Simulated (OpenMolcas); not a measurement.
## Single-point calculation of BHF$_{2}$ (charge +1) (part 1 of 3)

- system: BHF$_{2}$, charge +1, multiplicity 2
- method: BLYP/def2-TZVPP, UKS (OpenMolcas 26.06)

The geometry is that of the parent species in another charge or spin state. The geometry comes from this level: PBE0-D4/def2-TZVP.

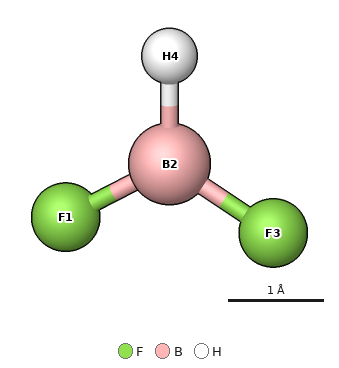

**Figure 1.** The input geometry (ball-and-stick view, seen at a tilt; atoms are numbered from 1 in the order of the input). Bond lengths as drawn: B–F 1.31 Å and B–H 1.19 Å.

Input:
```
* BF2H Kohn-Sham DFT
>>> EXPORT MOLCAS_PRINT=2

&GATEWAY
 BasLib=$CurrDir
 Coord=mol.xyz
 Basis=def2-TZVPP
 Group=NoSym

&SEWARD
 GridInput
 Grid=UltraFine
 End of Grid

&SCF
 UHF
 Charge=1
 Spin=2
 KSDFT=BLYP
 Thresholds=1e-10 1e-07 1e-07 1e-05
 PrOrbitals=1 2
```

File mol.xyz:
```
4

F      1.154300     0.456900    -0.361900
B     -0.001900    -0.031000     0.025200
F     -1.095400     0.528700    -0.438900
H     -0.057000    -0.954600     0.775600
```

Run on 1 thread of Arm Neoverse V2, 24 GiB of memory available, shared host.

Command:
```bash
export MOLCAS_MEM=1860
pymolcas run.inp > run.log
```

Log:
```
--- Start Module: gateway ---

                                              &GATEWAY

                       available to each process: 1.9 GB of memory, 1 thread

 Basis Set     1 Label: F.DEF2-TZVPP
 Basis set is read from library:.
 basistype.tbl is not found

 Basis Set     2 Label: B.DEF2-TZVPP
 Basis set is read from library:.
 basistype.tbl is not found

 Basis Set     3 Label: F.DEF2-TZVPP
 Basis set is read from library:.
 basistype.tbl is not found

 Basis Set     4 Label: H.DEF2-TZVPP
 Basis set is read from library:.
 basistype.tbl is not found

++    Symmetry information:
      ---------------------

                    Character Table for C1

                             E
                    a        1  x, y, xy, Rz, z, xz, Ry, yz, Rx, I
--

++    Basis set information:
      ----------------------

      Basis set label: F.DEF2-TZVPP.........

      Electronic valence basis set:
      ------------------
      Associated Effective Charge   9.000000 au
      Associated Actual Charge      9.000000 au
      Nuclear Model: Point charge

      Shell  nPrim  nBasis  Cartesian Spherical Contaminant
         s      11       5        X
         p       6       3        X
         d       2       2                 X
         f       1       1                 X

      Basis set label: B.DEF2-TZVPP.........

      Electronic valence basis set:
      ------------------
      Associated Effective Charge   5.000000 au
      Associated Actual Charge      5.000000 au
      Nuclear Model: Point charge

      Shell  nPrim  nBasis  Cartesian Spherical Contaminant
         s      11       5        X
         p       6       3        X
         d       2       2                 X
         f       1       1                 X

      Basis set label: F.DEF2-TZVPP.........

      Electronic valence basis set:
      ------------------
      Associated Effective Charge   9.000000 au
      Associated Actual Charge      9.000000 au
      Nuclear Model: Point charge

      Shell  nPrim  nBasis  Cartesian Spherical Contaminant
         s      11       5        X
         p       6       3        X
         d       2       2                 X
         f       1       1                 X

      Basis set label: H.DEF2-TZVPP.........

      Electronic valence basis set:
      ------------------
      Associated Effective Charge   1.000000 au
      Associated Actual Charge      1.000000 au
      Nuclear Model: Point charge

      Shell  nPrim  nBasis  Cartesian Spherical Contaminant
         s       5       3        X
         p       2       2        X
         d       1       1                 X
--

++    Molecular structure info:
      -------------------------

                    ************************************************
                    **** Cartesian Coordinates / bohr, angstrom ****
                    ************************************************

     Center  Label                x              y              z                     x              y              z
        1      F1               2.181311       0.863416      -0.683892              1.154300       0.456900      -0.361900
        2      B2              -0.003590      -0.058582       0.047621             -0.001900      -0.031000       0.025200
        3      F3              -2.070006       0.999098      -0.829401             -1.095400       0.528700      -0.438900
        4      H4              -0.107714      -1.803933       1.465672             -0.057000      -0.954600       0.775600

                    ***************************************
                    *    InterNuclear Distances / bohr    *
                    ***************************************

               1 F1            2 B2            3 F3            4 H4
    1 F1       0.000000
    2 B2       2.481730        0.000000
    3 F3       4.255970        2.481517        0.000000
    4 H4       4.120074        2.251213        4.120064        0.000000

                    *******************************************
                    *    InterNuclear Distances / angstrom    *
                    *******************************************

               1 F1            2 B2            3 F3            4 H4
    1 F1       0.000000
    2 B2       1.313275        0.000000
    3 F3       2.252162        1.313162        0.000000
    4 H4       2.180249        1.191291        2.180244        0.000000

                    **************************************
                    *    Valence Bond Angles / degree    *
                    **************************************
                          Atom centers                 Phi
                      1 F1       2 B2       3 F3       118.07
                      1 F1       2 B2       4 H4       120.96
                      3 F3       2 B2       4 H4       120.97
--

            Nuclear Potential Energy             61.88855474 au

--- Stop Module: gateway /rc=_RC_ALL_IS_WELL_ ---

--- Start Module: seward ---

                                              &SEWARD

                       available to each process: 1.9 GB of memory, 1 thread

               SEWARD will generate:
                  Multipole Moment integrals up to order  2
                  Kinetic Energy integrals
                  Nuclear Attraction integrals (point charge)
                  One-Electron Hamiltonian integrals
                  Velocity integrals
                  Orbital angular momentum around (  0.0393   0.6583  -0.5348 )
                  Velocity quadrupole around (  0.0393   0.6583  -0.5348 )
                  Two-Electron Repulsion integrals

                   Integrals are discarded if absolute value <: 1.00E-14
                   Integral cutoff threshold is set to       <: 1.00E-16

            Nuclear Potential Energy             61.88855474 au

      Basis set specifications :
      Symmetry species         a
      Basis functions          107

--- Stop Module: seward /rc=_RC_ALL_IS_WELL_ ---
--- Module seward spent 3 seconds ---

--- Start Module: scf ---

                                                &SCF

                       available to each process: 1.9 GB of memory, 1 thread

++    Input section:
      --------------

      Header of the integral files:

      Cartesian coordinates in angstrom:
      -----------------------------------------------------
      No.  Label        X            Y            Z
      -----------------------------------------------------
       1   F1         1.15430000   0.45690000  -0.36190000
       2   B2        -0.00190000  -0.03100000   0.02520000
       3   F3        -1.09540000   0.52870000  -0.43890000
       4   H4        -0.05700000  -0.95460000   0.77560000
      -----------------------------------------------------
      Nuclear repulsion energy =   61.88855474
--

++    Orbital specifications:
      -----------------------

      Symmetry species               1
                                     a
      Frozen orbitals                0
      Start temperature = 0.500
      End temperature   = 0.010
      Temperature Factor= 0.460
      Deleted orbitals               0
      Total number of orbitals     107
      Number of basis functions    107
--

      Molecular charge                           1.000

      Numerical integration parameters
      --------------------------------
      Radial quadrature type:                         MHL
      Size of radial grid:                            99
      Lebedev angular grid:                           41
      Angular grid pruned with the crowding factor:  1.00E+10
                                 and fading factor:  1.00E+01
      Screening threshold for integral computation:   1.00E-11
      Radial quadrature accuracy:                     1.00E-25
      Maximum batch size:                             128
      AO values are stored on disk
      The same grid will be used for all iterations.

      DFT functional specifications
      -----------------------------
      Using Libxc version: 6.2.2
      Please cite the following reference:
      S. Lehtola, C. Steigemann, M. J.T. Oliveira, and M. A.L. Marques.,  SoftwareX 7, 1–5 (2018) doi:10.1016/j.softx.2017.11.002

      * Becke 88
        - A. D. Becke.,  Phys. Rev. A 38, 3098 (1988) doi:10.1103/PhysRevA.38.3098
      * Lee, Yang & Parr
        - C. Lee, W. Yang, and R. G. Parr.,  Phys. Rev. B 37, 785 (1988) doi:10.1103/PhysRevB.37.785
        - B. Miehlich, A. Savin, H. Stoll, and H. Preuss.,  Chem. Phys. Lett. 157, 200 (1989) doi:10.1016/0009-2614(89)87234-3

++    Optimization specifications:
      ----------------------------

      SCF Algorithm: Conventional USCF
      D(i)-D(i-1) density differences are used
      Number of density matrices in core                 5
      Maximum number of NDDO SCF iterations            400
      Maximum number of HF SCF iterations              400
      Threshold for SCF energy change             1.00E-10
      Threshold for density matrix                1.00E-07
      Threshold for Fock matrix                   1.00E-07
      Threshold for linear dependence             1.00E-09
      Threshold at which DIIS is turned on        1.50E-01
      Maximum depth in the DIIS procedure                5
      Maximum depth in the BFGS Hessian update          30
      Threshold at which QNR/C2DIIS is turned on  7.50E-02
      Threshold for Norm(delta) (QNR/C2DIIS)      1.00E-05
      All orbitals punched on: UHFORB
--

      Input vectors read from INPORB
      Orbital file label: *Guess orbitals

++ Convergence information
                               UHF BLYP       iterations: Energy and convergence statistics

Iter     Tot. BLYP       One-elec.       Two-elec.     Energy      Max Dij or  Max Fij      DNorm      TNorm      AccCon     Time
         Energy          Energy          Energy        Change      Delta Norm                                                in Sec.
   1  -221.683785657  -439.533371187   155.961030785   0.00E+00    2.09E-01*   5.14E+00*    5.48E+00   1.41E+02   None         2.
   2  -222.382732930  -456.937114642   172.665826966  -6.99E-01*   4.44E-01*   3.08E-01*    1.13E+01   1.47E+02   EDIIS        2.
   3  -223.208336937  -440.376250949   155.279359266  -8.26E-01*   2.46E-01*   2.18E-01*    7.04E+00   1.41E+02   EDIIS        2.
   4  -224.206357917  -459.686358513   173.591445851  -9.98E-01*   3.68E-01*   1.85E-01*    5.22E+00   1.47E+02   EDIIS        2.
   5  -224.464277986  -445.520869832   159.168037101  -2.58E-01*   1.06E-01*   8.48E-02*    1.21E+00   1.43E+02   EDIIS        2.
   6  -224.794684337  -453.731400603   167.048161520  -3.30E-01*   4.73E-01*   6.32E-02*    5.57E-01   1.45E+02   EDIIS        2.
   7  -224.756388711  -449.382951302   162.738007846   3.83E-02*   1.81E-01*   2.58E-02*    4.98E-01   1.44E+02   EDIIS        2.
   8  -224.827699657  -451.611297683   164.895043282  -7.13E-02*   5.79E-01*   4.86E-02*    2.98E-01   1.45E+02   EDIIS        2.
   9  -224.788998956  -452.525012858   165.847459157   3.87E-02*   1.53E-01*   3.38E-02*    4.81E-01   1.45E+02   EDIIS        2.
  10  -224.823746324  -452.711915428   165.999614359  -3.47E-02*   3.09E-01*   1.01E-02*    1.55E-01   1.45E+02   EDIIS        2.
  11  -224.822387862  -451.828719311   165.117776704   1.36E-03*   2.13E-02*   1.27E-02*    2.19E-01   1.45E+02   EDIIS        2.

       Fermi aufbau procedure completed!
      nOcc(alpha)=   12
      nOcc(beta) =   11

  12  -224.830112005  -452.133393475   165.414726726  -7.72E-03*   6.31E-02*   6.30E-03*    3.02E-02   1.45E+02   c2DIIS       2.
  13  -224.828864355  -451.591876926   164.874457826   1.25E-03*   3.35E-01*   1.43E-02*    6.81E-02   1.45E+02   QNRc2DIIS    2.
  14  -224.815343026  -453.091556806   166.387659035   1.35E-02*   2.59E-01*   4.41E-02*    2.30E-01   1.45E+02   QNRc2DIIS    2.
  15  -224.830081356  -452.049078557   165.330442456  -1.47E-02*   2.95E-01*   5.31E-03*    1.77E-01   1.45E+02   QNRc2DIIS    2.
  16  -224.820742363  -451.711383055   165.002085947   9.34E-03*   3.36E-01*   4.07E-02*    2.00E-01   1.45E+02   QNRc2DIIS    2.
  17  -224.830209781  -451.869696885   165.150932359  -9.47E-03*   1.61E-01*   3.84E-03*    2.26E-01   1.45E+02   QNRc2DIIS    2.
  18  -224.828257676  -452.292269302   165.575456881   1.95E-03*   1.58E-01*   1.34E-02*    1.10E-01   1.45E+02   QNRc2DIIS    2.
  19  -224.829861937  -452.128357512   165.409940830  -1.60E-03*   5.52E-02*   6.54E-03*    1.07E-01   1.45E+02   QNRc2DIIS    2.
  20  -224.830349727  -452.007104202   165.288199730  -4.88E-04*   8.82E-03*   1.26E-03*    3.76E-02   1.45E+02   QNRc2DIIS    2.
  21  -224.830362038  -451.980982577   165.262065794  -1.23E-05*   2.43E-03*   1.59E-04*    6.52E-03   1.45E+02   QNRc2DIIS    2.
  22  -224.830362304  -451.976343976   165.257426928  -2.66E-07*   3.04E-04*   3.01E-05*    1.67E-03   1.45E+02   QNRc2DIIS    2.
  23  -224.830362318  -451.977192197   165.258275134  -1.43E-08*   3.95E-05*   5.29E-06*    2.57E-04   1.45E+02   QNRc2DIIS    2.
  24  -224.830362318  -451.977190844   165.258273781  -3.06E-10*   1.10E-05*   2.08E-06*    4.43E-05   1.45E+02   QNRc2DIIS    2.
  25  -224.830362318  -451.977193920   165.258276857  -5.20E-11    3.19E-06    2.85E-07*    1.41E-05   1.45E+02   QNRc2DIIS    2.
  26  -224.830362318  -451.977188252   165.258271189  -9.66E-13    1.57E-06    1.13E-07*    3.17E-06   1.45E+02   QNRc2DIIS    2.
  27  -224.830362318  -451.977190082   165.258273018  -6.82E-13    4.44E-07    2.49E-08     1.36E-06   1.45E+02   QNRc2DIIS    2.

       Convergence after  27 Iterations
--

 *****************************************************************************************************************************
 *                                             SCF/KS-DFT Program, Final results                                             *
 *                                                       Final Results                                                       *
 *****************************************************************************************************************************

::    Total KS-DFT energy                            -224.8303623184
      One-electron energy                            -451.9771900816
      Two-electron energy                             165.2582730184
      Nuclear repulsion energy                         61.8885547448
      Kinetic energy (interpolated)                   224.2094466931
      Virial theorem                                    1.0027693553
      Total spin, S(S+1)                                0.7526028103
      Total spin, S                                     0.5013005594
      Max non-diagonal density matrix element           0.0000003981
      Max non-diagonal Fock matrix element              0.0000000078

      All orbitals with orbital energies smaller than  E(LUMO)+0.5 are printed

++    Molecular orbitals:
      -------------------

      Title: UKS-DFT orbitals (alpha)

      Molecular orbitals for symmetry species 1: a

      Basis set list:
        1 F1     1s                 23 F1     3d2+               45 B2     2pz                67 F3     1s                 89 F3     4f1-
        2 F1     1s                 24 F1     3d2+               46 B2     3d2-               68 F3     2px                90 F3     4f0
        3 F1     1s                 25 F1     4f3-               47 B2     3d2-               69 F3     2px                91 F3     4f1+
        4 F1     1s                 26 F1     4f2-               48 B2     3d1-               70 F3     2px                92 F3     4f2+
        5 F1     1s                 27 F1     4f1-               49 B2     3d1-               71 F3     2py                93 F3     4f3+
        6 F1     2px                28 F1     4f0                50 B2     3d0                72 F3     2py                94 H4     1s
        7 F1     2px                29 F1     4f1+               51 B2     3d0                73 F3     2py                95 H4     1s
        8 F1     2px                30 F1     4f2+               52 B2     3d1+               74 F3     2pz                96 H4     1s
        9 F1     2py                31 F1     4f3+               53 B2     3d1+               75 F3     2pz                97 H4     2px
       10 F1     2py                32 B2     1s                 54 B2     3d2+               76 F3     2pz                98 H4     2px
       11 F1     2py                33 B2     1s                 55 B2     3d2+               77 F3     3d2-               99 H4     2py
       12 F1     2pz                34 B2     1s                 56 B2     4f3-               78 F3     3d2-              100 H4     2py
       13 F1     2pz                35 B2     1s                 57 B2     4f2-               79 F3     3d1-              101 H4     2pz
       14 F1     2pz                36 B2     1s                 58 B2     4f1-               80 F3     3d1-              102 H4     2pz
       15 F1     3d2-               37 B2     2px                59 B2     4f0                81 F3     3d0               103 H4     3d2-
       16 F1     3d2-               38 B2     2px                60 B2     4f1+               82 F3     3d0               104 H4     3d1-
       17 F1     3d1-               39 B2     2px                61 B2     4f2+               83 F3     3d1+              105 H4     3d0
       18 F1     3d1-               40 B2     2py                62 B2     4f3+               84 F3     3d1+              106 H4     3d1+
       19 F1     3d0                41 B2     2py                63 F3     1s                 85 F3     3d2+              107 H4     3d2+
       20 F1     3d0                42 B2     2py                64 F3     1s                 86 F3     3d2+
       21 F1     3d1+               43 B2     2pz                65 F3     1s                 87 F3     4f3-
       22 F1     3d1+               44 B2     2pz                66 F3     1s                 88 F3     4f2-

  Index Energy  Occupation Coefficients ...

    1  -24.6707    1.0000          1 F1     1s     ( 0.352),     2 F1     1s     ( 0.536),    64 F3     1s     ( 0.365),

    2  -24.6707    1.0000          2 F1     1s     ( 0.365),    63 F3     1s     (-0.352),    64 F3     1s     (-0.536),

    3   -7.0021    1.0000         32 B2     1s     ( 0.496),    33 B2     1s     ( 0.577),

    4   -1.4836    1.0000          2 F1     1s     ( 0.174),     3 F1     1s     (-0.253),     4 F1     1s     (-0.334),    64 F3     1s     ( 0.174),
                                  65 F3     1s     (-0.253),    66 F3     1s     (-0.334),

    5   -1.4572    1.0000          2 F1     1s     (-0.181),     3 F1     1s     ( 0.263),     4 F1     1s     ( 0.351),    64 F3     1s     ( 0.181),
                                  65 F3     1s     (-0.263),    66 F3     1s     (-0.351),
```

Timing: the OpenMolcas run behind this (4 atoms in its input) needed 52 s of wall time on one thread of Arm Neoverse V2. The machine was shared with other jobs, which can slow a run.
